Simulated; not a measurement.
# Single-point calculation of B$_{2}$SiH$_{5}$F

- system: B$_{2}$SiH$_{5}$F, SMILES FBB[SiH3]
- method: RKS PBE-D4/def2-TZVPP

The geometry is a minimum found at another level. The geometry comes from this level: PBE0-D4/def2-TZVP.

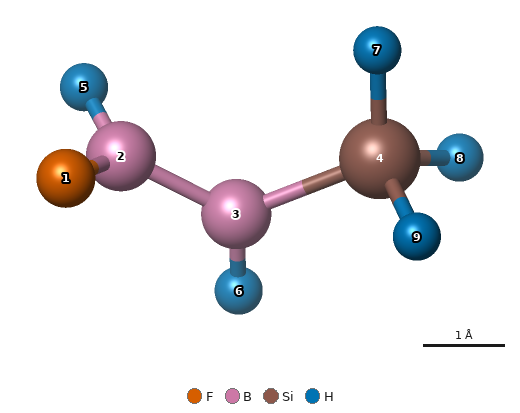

*The input geometry (ball-and-stick view, seen at a tilt; atoms are numbered from 1 in the order of the input).*

The input:
```yaml
crystal:
  periodic: [false, false, false]
  atoms:
    - {symbol: F, position_ang: [-0.394786, 2.109329, 1.652096]}
    - {symbol: B, position_ang: [-0.457709, 1.695041, 0.391986]}
    - {symbol: B, position_ang: [-0.767115, 0.126637, -0.064588]}
    - {symbol: Si, position_ang: [0.673329, -1.262398, -0.286046]}
    - {symbol: H, position_ang: [-0.237694, 2.530387, -0.455519]}
    - {symbol: H, position_ang: [-1.879201, -0.233526, -0.332004]}
    - {symbol: H, position_ang: [2.061014, -0.727864, -0.264836]}
    - {symbol: H, position_ang: [0.492425, -2.064088, -1.527207]}
    - {symbol: H, position_ang: [0.509738, -2.173518, 0.886118]}
basis:
  gaussian: {orbitals: def2-TZVPP}
hamiltonian: {xc: pbe, dispersion: d4}
```

Hardware: 2 threads of Arm Neoverse V1, 23 GiB of memory available, shared host.

Launch command:
```bash
dft run in.yaml --threads 2 --pin off --events-out ev --progress --plain --max-ram 4352MiB
```

Log:
```
Functional definition: PBE
  name "PBE"
  cite "Perdew, Burke & Ernzerhof, Phys. Rev. Lett. 77, 3865 (1996) doi:10.1103/PhysRevLett.77.3865"
  parent pbe
  parameter kappa = 0.804
  parameter beta = 0.06672455060314922
  exchange = pbe_x(kappa = kappa, mu = beta*pi^2/3)
  correlation = pbe_c(beta = beta)
1077 factors; their error is unknown
mean field evaluation 1: about -12017.6251 eV, gradient 3.5e1 eV
mean field evaluation 2: about -12017.1145 eV, gradient 4.3e1 eV
mean field evaluation 4: about -12020.8523 eV, gradient 3.3e0 eV
mean field evaluation 8: about -12020.8796 eV, gradient 3.2e-2 eV
mean field evaluation 16: about -12020.8517 eV, gradient 4.5e-5 eV
mean field -12020.85167290 eV, -441.7581509532 hartree, gradient 4.5e-5 eV, S^2 0.000000; 0 other end points of the search recorded, 0 dependent functions left out
reference -12020.85172108 eV, -441.7581527238 hartree; 19, 19 occupied and 186, 186 virtual orbitals, 1077 factors
Total energy: -12020.99352596 eV, -441.7633639568 hartree
```

Summary:

```csv
quantity,value
outcome,converged
total energy,−12020.9935 eV
mean-field energy,−12020.8517 eV
dispersion energy,−0.1418 eV
SCF solution under orbital rotations,stable
wall time,2.2 s (CPU time 4.1 s)
peak memory,0.21 GiB
```
